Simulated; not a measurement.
# ε₂ of AgBr by PBE, LDA and r²SCAN

AgBr in the cubic space group Fm3̄m; a = 5.740 Å. The same cell was run with PBE, LDA and r²SCAN on 9 × 9 × 9 k-points, from independent transitions between the bands. The plot shows ε₂.

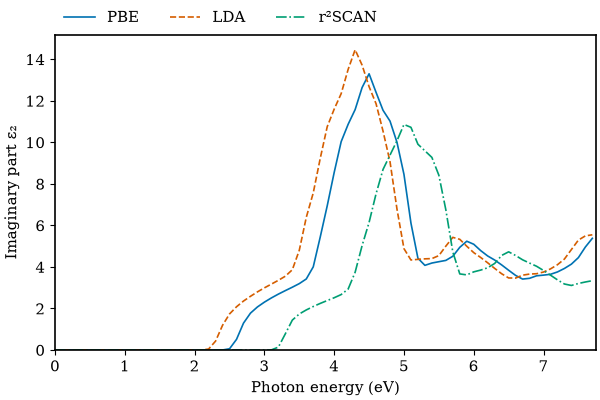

| functional | smallest vertical gap (eV) | ε∞ | one peak of ε₂ (eV) |
| --- | --- | --- | --- |
| PBE | 2.61 | 6.41 | 4.5 |
| LDA | 2.31 | 6.94 | 4.3 |
| r²SCAN | 3.29 | 5.44 | 5.0 |

r²SCAN opens the widest vertical gap, 3.29 eV, 0.98 eV more than LDA, and has the lowest ε∞. Small bumps can be left over from the k-mesh. The attraction between electron and hole is left out; it would move strength to lower energies. Local fields are left out. With PBE the smallest gap of all, 0.75 eV on the mesh, is indirect; the weak absorption that sets in there needs phonons and is missing here. All of these functionals as a rule give too small a gap.

Unless a measurement is named, the values are calculated.

Run times and hardware (SCF and optical response, AgBr, 2 atoms, k-mesh 7×7×7, dense mesh 9×9×9), all on 2 threads of Arm Neoverse V2, shared host:

| level | cutoff | wall time |
| --- | --- | --- |
| PBE | 420 eV | 19 s |
| r2SCAN | 500 eV | 29 s |
| LDA | 420 eV | 19 s |
